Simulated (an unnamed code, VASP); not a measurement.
# VO2: VASP beside the unnamed code

Wanted: the spread between two codes on one cell, functional and k mesh. The cell comes out of the VASP series on this material, whose earlier steps may have relaxed, scaled or displaced it; both programs get it as it stands.

Method: plane waves, with VASP 6.6.1 beside it; band structure at LDA, DFT+U and single point at LDA, DFT+U, in the unnamed code.

In doubt: warnings of the run leave room for a lower electronic state, so energies may not be the lowest and differences between runs may mislead.

## Step 1: Starting point

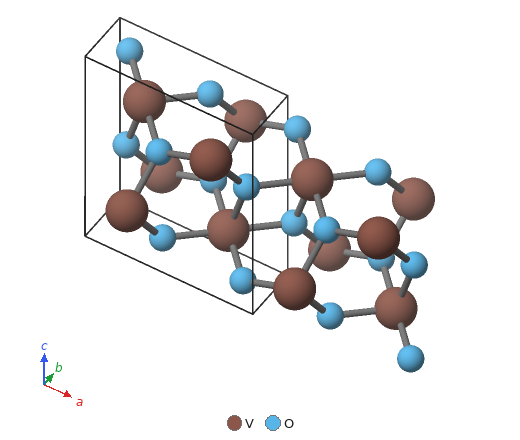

The cell as given, slightly off an axis (vanadium brown, oxygen blue). 2×1×1 cells are drawn. Some periodic images of atoms are drawn too.

## Step 2: unnamed code: band structure, LDA, DFT+U

The unnamed code runs on its default PAW (the set named soft_2) files.

Levels along a path test the potential and the projectors away from the mesh points.

File input.yaml:

```yaml
crystal:
  lattice:
    - [5.3424908931, 0.0, 0.148021749]
    - [0.0, 4.4350195388, 0.0]
    - [-2.1585484251, 0.0, 4.888773297]
  atoms:
    - { symbol: V, position: [0.2500551738, 0.9998796099, 0.249999873], spin: 1.051 }
    - { symbol: V, position: [0.7499448262, 0.4998796099, 0.250000127], spin: 1.051 }
    - { symbol: V, position: [0.7499448262, 0.0001203901, 0.750000127], spin: 1.051 }
    - { symbol: V, position: [0.2500551738, 0.5001203901, 0.749999873], spin: 1.051 }
    - { symbol: O, position: [0.0997190749, 0.7998236279, 0.8999944217], spin: -0.041 }
    - { symbol: O, position: [0.9002809251, 0.2998236279, 0.6000055783], spin: -0.041 }
    - { symbol: O, position: [0.9002809251, 0.2001763721, 0.1000055783], spin: -0.041 }
    - { symbol: O, position: [0.0997190749, 0.7001763721, 0.3999944217], spin: -0.041 }
    - { symbol: O, position: [0.4002057609, 0.2996336517, 0.0997437883], spin: -0.04 }
    - { symbol: O, position: [0.5997942391, 0.7996336517, 0.4002562117], spin: -0.04 }
    - { symbol: O, position: [0.5997942391, 0.7003663483, 0.9002562117], spin: -0.04 }
    - { symbol: O, position: [0.4002057609, 0.2003663483, 0.5997437883], spin: -0.04 }
hamiltonian:
  xc: lda
  pseudopotentials: { kind: paw }
  hubbard: { sites: [{ species: V, l: d, u_eff: 4.0 }] }
magnetization:
  spin_polarized: true
kpoints:
  mp_grid: { grid: [4, 5, 4] }
  band_path:
    path:
      - [0.0, 0.0, 0.0]
      - [0.1319, 0.0, 0.1319]
      - [0.29676, 0.0, 0.29676]
      - [0.38767, 0.0, 0.29676]
      - [0.45008, 0.0, 0.1319]
      - [0.5, 0.0, 0.0]
      - [0.5, 0.22727, 0.0]
      - [0.5, 0.45455, 0.0]
      - [0.46256, 0.5, 0.09892]
      - [0.40015, 0.5, 0.26379]
      - [0.32974, 0.5, 0.32974]
      - [0.16487, 0.5, 0.16487]
      - [0.0, 0.5, 0.0]
      - [0.0, 0.31818, 0.0]
      - [0.0, 0.09091, 0.0]
      - [0.04545, 0.0, -0.04545]
      - [0.27273, 0.0, -0.27273]
      - [0.5, 0.0, -0.5]
      - [0.54992, 0.0, -0.45008]
      - [0.61233, 0.0, -0.38767]
      - [0.63729, 0.09091, -0.36271]
      - [0.63729, 0.31818, -0.36271]
      - [0.63729, 0.5, -0.36271]
      - [0.57488, 0.5, -0.42512]
      - [0.51248, 0.5, -0.48752]
      - [0.5, 0.36364, -0.5]
      - [0.5, 0.13636, -0.5]
      - [0.04545, 0.5, -0.04545]
      - [0.27273, 0.5, -0.27273]
      - [0.5, 0.5, -0.5]
    npoints: 1
scf:
  occupations: { method: gaussian, width: 0.05 }
  n_extra_bands: 16
output:
  forces: true
  stress: true
  eigenvalues: true
```

On the command line:

```
$ dft run input.yaml --threads 4 --pin off --max-ram 9216MiB --backend cpu --events-out ev --progress --plain --runs-dir out
```

Numbers of over 12 decimals in the logs are rounded to 6 here.

The log of the run:

```text
V: projections on atomic orbitals take those of the free atom [Ne] 3s2 3p6 3d3 4s2, of charge +0.00 (hamiltonian.pseudopotentials.projection_atoms); the dataset's partial waves leave at most 5.8e-7 of an orbital's norm unspanned inside its sphere
O: projections on atomic orbitals take those of the free atom [He] 2s2 2p4, of charge +0.00 (hamiltonian.pseudopotentials.projection_atoms); the dataset's partial waves leave at most 1.9e-8 of an orbital's norm unspanned inside its sphere
scf.n_extra_bands = 16 over 50 filled bands (N_el = 100.0): the run solves 66 bands
Engine: dft, aarch64-unknown-linux-gnu
Pseudopotentials: kind: paw
Pseudopotential: V, paw, valence charge 13, recommended cutoff 420 eV (normal), V.paw
Pseudopotential: O, paw, valence charge 6, recommended cutoff 420 eV (normal), O.paw
Functional definition: SPW92
  exchange = slater_x
  correlation = pw_c
Crystal: 12 atoms, lattice volume = 117.252 Å³
Basis set: ecut = 420 eV, 2281 PW (Γ)
Bands: 66, of which v1, the nominal top of the filled ones, is band 50 counted from 1 (49 counted from 0)
Symmetry: 4 space group operations
Space group: P21/c (ITA 14), of the structure as read, at distance tolerance 4.9e-5 Å
Magnetic group: BNS 14.75 (UNI 82), of the structure as read, at distance tolerance 4.9e-5 Å
k-points: 30 of 80
Non-local potential: V, projectors of the file, l = 0: 3, l = 1: 2, l = 2: 3, l = 3: 1
Non-local potential: O, projectors of the file, l = 0: 2, l = 1: 2, l = 2: 1
PAW form: soft (Blöchl's): semilocal exchange-correlation on the pseudo side does not see the compensation charge
PAW frozen core: V, regenerated for the run's functional, and the local potential with it (the file was generated under x = pbe(κ = 0.804, μ = 0.219515), c = pbe(β = 0.066725))
PAW frozen core: O, regenerated for the run's functional, and the local potential with it (the file was generated under x = pbe(κ = 0.804, μ = 0.219515), c = pbe(β = 0.066725))
PAW one-centre angular grid: V, 590 points (default); XC on 64 Gauss nodes
PAW one-centre angular grid: O, 110 points (default); XC on 64 Gauss nodes
Initial density: superposition of atomic densities (chi_scale 0.1, normalization cell, long waves kept (reshape's long-wave potential 0.00 eV rms))
Starting moments: Σ|m| = 4.528 μB on 12 of 12 sites
Initial wavefunctions: pseudopotential atomic-orbital guess
Functional: x = slater, c = lda
iter 1 solved again at ethr=2.25e-3 eV; its pass at ethr=3.10e-3 eV (dr2=2.25e0 eV) is discarded
SCF iter   1: F=—  HF=-15876.050360 eV  |F-HF|=—  |Δ(HF+E_count)|=         —  Δρ=3.19e-2 (↑2.47e-2 ↓3.19e-2)  dr2=2.27e0  dr2_m=2.64e-1  M=4.000 μB ∫|m|=5.593 μB  β_m=1.00  ethr=2.25e-3  ⟨swp⟩=1.8  Hψ=17454  notcnv=0
preconditioner: auto → Kerker (q_TF=auto, 2.657 Å⁻¹)  [metal: Δε(μ)=0.015 eV  Ē_g=9.690 eV  σ=0.050 eV  W_gap=0.17  n_scr=34 (ndim 8)  ℏωp=28.3 eV  f_vac=0.000  D(μ)=9.08/eV (n_scr^D=102)]
spin=Collinear: Kerker preconditioning applied to the charge; magnetization (m = ρ↑ − ρ↓) channel mixes plain (no charge-response kernel on spin).
SCF iter   2: F=—  HF=-15876.315859 eV  |F-HF|=—  |Δ(HF+E_count)|=   2.65e-1  Δρ=1.95e-2 (↑1.95e-2 ↓1.84e-2)  dr2=1.32e0  dr2_m=3.06e-2  M=4.000 μB ∫|m|=6.140 μB  β_m=1.00  ethr=2.25e-3  ⟨swp⟩=2.0  Hψ=4865  notcnv=0
SCF iter   3: F=—  HF=-15876.354221 eV  |F-HF|=—  |Δ(HF+E_count)|=   3.84e-2  Δρ=8.87e-3 (↑8.87e-3 ↓8.73e-3)  dr2=3.30e-1  dr2_m=2.33e-3  M=4.000 μB ∫|m|=6.262 μB  β_m=1.00  ethr=1.32e-3  ⟨swp⟩=2.1  Hψ=5271  notcnv=0  defer=165
SCF iter   4: F=—  HF=-15876.421619 eV  |F-HF|=—  |Δ(HF+E_count)|=   6.74e-2  Δρ=4.85e-3 (↑4.85e-3 ↓4.22e-3)  dr2=5.63e-2  dr2_m=1.13e-3  M=4.000 μB ∫|m|=6.325 μB  β_m=1.00  ethr=3.30e-4  ⟨swp⟩=2.0  Hψ=6358  notcnv=0  defer=203
SCF iter   5: F=—  HF=-15876.512263 eV  |F-HF|=—  |Δ(HF+E_count)|=   9.06e-2  Δρ=2.98e-3 (↑2.98e-3 ↓1.64e-3)  dr2=1.44e-2  dr2_m=2.17e-3  M=4.000 μB ∫|m|=6.432 μB  β_m=1.00  ethr=5.63e-5  ⟨swp⟩=2.0  Hψ=7241  notcnv=0  defer=456
SCF iter   6: F=—  HF=-15876.568829 eV  |F-HF|=—  |Δ(HF+E_count)|=   5.66e-2  Δρ=2.78e-3 (↑2.78e-3 ↓1.34e-3)  dr2=7.80e-3  dr2_m=1.48e-3  M=4.000 μB ∫|m|=6.484 μB  β_m=1.00  ethr=1.44e-5  ⟨swp⟩=2.0  Hψ=5080  notcnv=0  defer=468
SCF iter   7: F=—  HF=-15876.612460 eV  |F-HF|=—  |Δ(HF+E_count)|=   4.36e-2  Δρ=2.65e-3 (↑2.65e-3 ↓9.55e-4)  dr2=4.20e-3  dr2_m=1.41e-3  M=4.000 μB ∫|m|=6.514 μB  β_m=0.30  ethr=7.80e-6  ⟨swp⟩=2.4  Hψ=6126  notcnv=0  defer=478
Mixer restart at iter 7: flushing history
spin-set hold released at iteration 7 (site moments contracting): the magnetisation degrees of freedom join the quasi-Newton model from the next iteration; the mixer history was flushed
SCF iter   8: F=—  HF=-15876.651655 eV  |F-HF|=—  |Δ(HF+E_count)|=   3.92e-2  Δρ=4.49e-3 (↑4.49e-3 ↓7.16e-4)  dr2=8.46e-3  dr2_m=4.97e-3  M=4.000 μB ∫|m|=6.542 μB  β_m=0.65  ethr=4.20e-6  ⟨swp⟩=2.0  Hψ=4864  notcnv=0  defer=478
[...]
SCF 1 converged in 55 iterations: F = -15876.703599 eV  dr2 = 4.06e-9
  greatest PAW one-centre occupation: 1.000 electrons in one spin orbital (limit 2), on the V atom at site 3 (counted from 0), in its partial waves of l = 0
[...]
SCF iter   1: F=—  HF=-15878.242293 eV  |F-HF|=—  |Δ(HF+E_count)|=         —  Δρ=2.98e-6 (↑2.98e-6 ↓1.69e-6)  dr2=2.74e-8  dr2_m=1.02e-9  M=4.000 μB ∫|m|=4.955 μB  ethr=5.80e-11  ⟨swp⟩=1.0  Hψ=35887  notcnv=0
preconditioner: auto → Resta (q_TF=auto, 2.657 Å⁻¹)  ε∞=9.1  [insulator: Δε(μ)=0.924 eV  Ē_g=9.928 eV  σ=0.050 eV  W_gap=1.00  n_scr=34 (ndim 8)  ℏωp=28.3 eV  f_vac=0.002  D(μ)=0.00/eV (n_scr^D=0)  ε∞_Penn≈9.1]
spin=Collinear: Resta preconditioning applied to the charge; magnetization (m = ρ↑ − ρ↓) channel mixes plain (no charge-response kernel on spin).
SCF iter   2: F=—  HF=-15878.242304 eV  |F-HF|=—  |Δ(HF+E_count)|=   1.10e-5  Δρ=1.81e-4 (↑1.81e-4 ↓1.48e-4)  dr2=1.20e-4  dr2_m=1.22e-6  M=4.000 μB ∫|m|=4.957 μB  ethr=1.00e-6  ⟨swp⟩=1.0  Hψ=10590  notcnv=0
SCF iter   3: F=—  HF=-15878.242288 eV  |F-HF|=—  |Δ(HF+E_count)|=   1.66e-5  Δρ=2.61e-5 (↑2.61e-5 ↓1.20e-5)  dr2=1.60e-6  dr2_m=1.26e-7  M=4.000 μB ∫|m|=4.955 μB  ethr=1.39e-7  ⟨swp⟩=1.0  Hψ=8160  notcnv=0
SCF iter   4: F=—  HF=-15878.242293 eV  |F-HF|=—  |Δ(HF+E_count)|=   5.53e-6  Δρ=3.19e-6 (↑3.19e-6 ↓1.88e-6)  dr2=3.35e-8  dr2_m=1.02e-9  M=4.000 μB ∫|m|=4.955 μB  ethr=1.00e-10  ⟨swp⟩=1.1  Hψ=8176  notcnv=0
SCF iter   5: F=-15878.242293 eV  HF=-15878.242293 eV  |F-HF|=5.84e-10  |Δ(HF+E_count)|=   9.08e-9  Δρ=4.82e-7 (↑4.82e-7 ↓3.87e-7)  dr2=6.71e-10  dr2_m=1.56e-11  M=4.000 μB ∫|m|=4.955 μB  ethr=4.05e-11  ⟨swp⟩=1.0  Hψ=8780  notcnv=0
an SCF along what the orbitals of the run's state read of its open shells (or to have them read: on a GPU, or by another smearing), with 2 of the crystal's symmetry operations given up, reached no lower state that the run goes on to. This is no proof of a minimum
iter 1 solved again at ethr=5.80e-11 eV; its pass at ethr=1.00e-6 eV (dr2=5.80e-8 eV) is discarded
SCF iter   1: F=—  HF=-15878.242293 eV  |F-HF|=—  |Δ(HF+E_count)|=         —  Δρ=2.98e-6 (↑2.98e-6 ↓1.69e-6)  dr2=2.74e-8  dr2_m=1.02e-9  M=4.000 μB ∫|m|=4.955 μB  ethr=5.80e-11  ⟨swp⟩=1.0  Hψ=35887  notcnv=0
spin=Collinear: Resta preconditioning applied to the charge; magnetization (m = ρ↑ − ρ↓) channel mixes plain (no charge-response kernel on spin).
SCF iter   2: F=—  HF=-15878.242303 eV  |F-HF|=—  |Δ(HF+E_count)|=   9.90e-6  Δρ=1.81e-4 (↑1.81e-4 ↓1.48e-4)  dr2=1.19e-4  dr2_m=1.29e-6  M=4.000 μB ∫|m|=4.957 μB  ethr=1.00e-6  ⟨swp⟩=1.0  Hψ=10590  notcnv=0
SCF iter   3: F=—  HF=-15878.242287 eV  |F-HF|=—  |Δ(HF+E_count)|=   1.58e-5  Δρ=2.69e-5 (↑2.69e-5 ↓1.23e-5)  dr2=1.78e-6  dr2_m=1.35e-7  M=4.000 μB ∫|m|=4.955 μB  ethr=1.39e-7  ⟨swp⟩=1.0  Hψ=8160  notcnv=0
SCF iter   4: F=-15878.242293 eV  HF=-15878.242293 eV  |F-HF|=2.71e-8  |Δ(HF+E_count)|=   5.88e-6  Δρ=3.22e-6 (↑3.22e-6 ↓1.89e-6)  dr2=3.20e-8  dr2_m=1.02e-9  M=4.000 μB ∫|m|=4.955 μB  ethr=1.00e-10  ⟨swp⟩=1.1  Hψ=8165  notcnv=0
an SCF along what the orbitals of the run's state read of its open shells (or to have them read: on a GPU, or by another smearing), with 2 of the crystal's symmetry operations given up, reached no lower state that the run goes on to. This is no proof of a minimum
NSCF: frozen V_eff on 30 k-points
SCF converged after 17 iterations
Magnetization: 4.0000 μB (52.0000 up, 48.0000 down)
Absolute magnetization: 4.9556 μB (∫|ρ↑−ρ↓|, with the PAW one-centre terms)
Spin contamination: 0.0621 ħ² per cell (⟨S²⟩ above its minimum at these occupations)
Per-site moments (μB) at R_I (Å): [(0.849037, 0.776367), (0.849037, 0.776367), (0.849037, 0.776367), (0.849037, 0.776367), (-0.052533, 0.776367), (-0.052533, 0.776367), (-0.052533, 0.776367), (-0.052533, 0.776367), (-0.052442, 0.776531), (-0.052442, 0.776531), (-0.052442, 0.776531), (-0.052442, 0.776531)]
Free energy (F): -15878.242293 eV
Harris-Foulkes:  -15878.242293 eV  (|F-HF|=1.83e-8)
Internal energy: -15878.242293 eV  (E = F + TS)
E sigma→0 (E₀):  -15878.242293 eV
Fermi energy:    10.270185 eV
--- Per-component energies (eV) ---
  E_band       = -900.130908
  E_kinetic    = 2729.782289
  E_local      = -6997.281672  (includes V_loc(G=0)·N_el)
  E_nonlocal   = 213.823840
  E_hartree    = 2808.407808
  E_xc         = -1095.577015
  E_vxc        = -1403.116516  (∫ρ·V_xc dr)
  E_hubbard    = 12.593512  (on-site DFT+U / exact-exchange correction)
  E_vhub       = 0.225888  (the Hubbard potential's part of the band-sum identity)
  E_paw        = -5407.246196  (= ΣΔE_a)
  E_vpaw       = -1060.408630  (= ΣTr[D̂ρ^β])
  E_aug_tail   = 0.021350  (compensation charges beyond the density's cutoff)
  E_ewald      = -8144.926179
  E_core_change = 2.159971  (= ΣΔE_core)
  E_smearing   = -0.000000  (= −TS)
  E_closure    = 0.000000  (closes the sum)
  Σ components = -15878.242293   (vs F -15878.242293, Δ=0.00e0)
--- Forces (eV/Å), atoms counted from 1 ---
  atom   1  V     -0.00615969     0.00180968    -0.00041114
  atom   2  V      0.00615969     0.00180968     0.00041114
  atom   3  V      0.00615969    -0.00180968     0.00041114
  atom   4  V     -0.00615969    -0.00180968    -0.00041114
  atom   5  O      0.03971061    -0.04045549    -0.01711659
  atom   6  O     -0.03971061    -0.04045549     0.01711659
  atom   7  O     -0.03971061     0.04045549     0.01711659
  atom   8  O      0.03971061     0.04045549    -0.01711659
  atom   9  O     -0.03638706    -0.03585043     0.02087336
  atom  10  O      0.03638706    -0.03585043    -0.02087336
  atom  11  O      0.03638706     0.03585043    -0.02087336
  atom  12  O     -0.03638706     0.03585043     0.02087336
  max |Σ_I F_I| component: 1.39e-17 eV/Å
--- Stress (GPa, compression-positive) ---
       -4.996344       0.000000       0.235873
        0.000000      -5.190531       0.000000
        0.235914       0.000000      -4.789955
  P = ⅓ Tr σ = -4.9923 GPa (-49.923 kbar)
--- Band table (eV; the first three rows and the last of 60) ---
  k-point 0 ↑: bands = [... 46 lower, 8.8463, 8.8632, 8.8633, 9.2535, 9.2543, 9.8090, 10.7330, 10.7334, ... 12 higher]
  k-point 1 ↑: bands = [... 46 lower, 8.6929, 9.1584, 9.1643, 9.3111, 9.3541, 9.5728, 10.8674, 10.9962, ... 12 higher]
  k-point 2 ↑: bands = [... 46 lower, 9.0764, 9.0764, 9.3594, 9.3594, 9.6249, 9.6249, 10.9945, 10.9945, ... 12 higher]
  k-point 29 ↓: bands = [... 46 lower, 8.3610, 8.3610, 11.7495, 11.7495, 12.1001, 12.1001, 12.5097, 12.5097, ... 12 higher]
Occupation matrices written to <dir>
```

It took 3.4 min on 4 threads of Arm Neoverse V1, shared host; peak memory 1.7 GiB.

In the SCF lines HF is the Harris–Foulkes energy and dr2 the Hartree energy of the density residual, in eV; the loop may stop once dr2 is under the threshold and the program's other checks hold. Hψ counts applications of the Hamiltonian.

(Continued in part 2 of 3.)

[Lines on the potential files, build, host, timing and source positions are cut from VASP's logs without a mark.]

[Logs are printed without paths, hosts, clocks, repeated set-up lines and the standing remarks that a program may print on its own settings, such as how far it seeks lower states.]

[Hosts, paths, dates, database ids (printed as entryN), source tags and the programs' standing remarks are cut or masked in the printed files.]
